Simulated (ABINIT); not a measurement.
# Bands of TlBr along high-symmetry lines

TlBr in the cubic space group Pm3̄m, with a = 3.980 Å. These bands were calculated in ABINIT with the PBE functional (a plane-wave cutoff of 735 eV). Dots are the computed points. Zero is the top of the valence band.

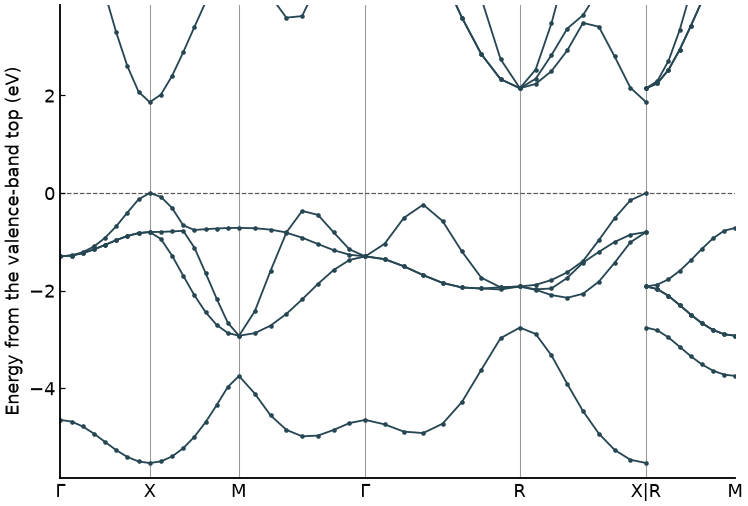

## Exercises

1. Where on the path is the highest filled state?
2. Where does the lowest empty state lie?
3. Is the gap on this path direct, and how large is it?

## Answers

1. At X.
2. At X.
3. Direct, 1.86 eV.

PBE as a rule gives too small a gap, so the measured one is probably larger. The run leaves out spin–orbit coupling, which for Tl splits and shifts bands noticeably.

Measured cost of this study's runs, whether or not they are used above (ABINIT, PBE, TlBr, 2 atoms, cutoff 27 Ha), all on 1 thread of Arm Neoverse V2, shared host:

| run | k-mesh | wall time |
| --- | --- | --- |
| SCF | 6×6×6 | 19 s |
| bands | – | 25 s |

Each time is that of one step. Some steps read the files of earlier runs, which need not all be listed here.
